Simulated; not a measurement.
# Valence photoemission of 1T-YbI₂ bilayer: which shell makes which peak

1T-YbI₂ bilayer, with a = 4.496 Å in the plane. Computed with PBEsol+U (a plane-wave cutoff of 420 eV and 6 × 6 × 1 k-points). An effective U acts on Yb f (6 eV). Each shell's density of states is weighted with its atomic cross section and broadened (Gaussian of 0.15 eV, Lorentzian of 0.2 eV growing by 0.03 eV per eV of depth). Atoms further below the surface count less.

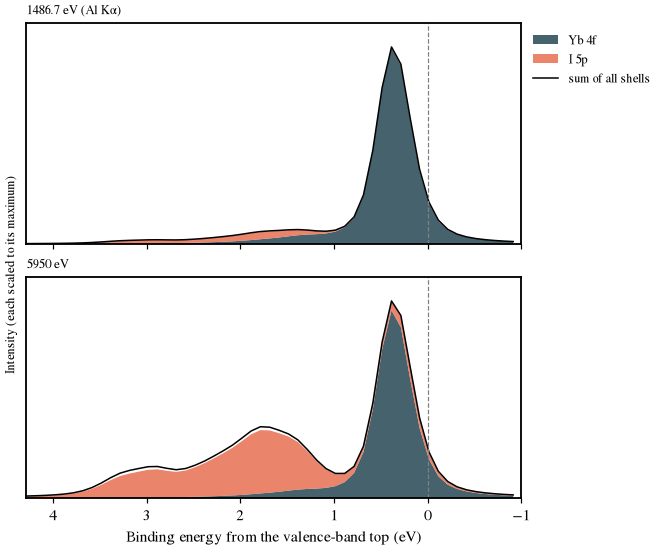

At 1486.7 eV the plotted intensity is mostly Yb 4f (90 %). At 5950 eV the plotted intensity is a mix of Yb 4f (49 %) and I 5p (48 %). The share of I 5p grows the most on going to the higher photon energy. Between 1486.7 and 5950 eV the cross section per electron falls by a factor of 180 for Yb 4f and of 20 for I 5p. Another strong line lies outside the plot: Yb 5p at 21.8 eV (with 5950 eV photons). Spin–orbit coupling, left out here, splits the Yb 5p line. Deeper filled states (mostly I 5s, near 11.9 eV) aren't shown.

The levels are Kohn–Sham ones, so measured peaks can lie elsewhere, and satellites and background are missing. Spin–orbit coupling is left out; it splits the Yb 4f level in two, over 1 eV apart.

Run time: 65 s on 8 threads of AMD EPYC 7B13 (Zen 3), shared host (SCF, states at listed k-points and DOS, PBEsol+U, spin-polarised, YbI2, 6 atoms, k-mesh 6×6×1, cutoff 420 eV).
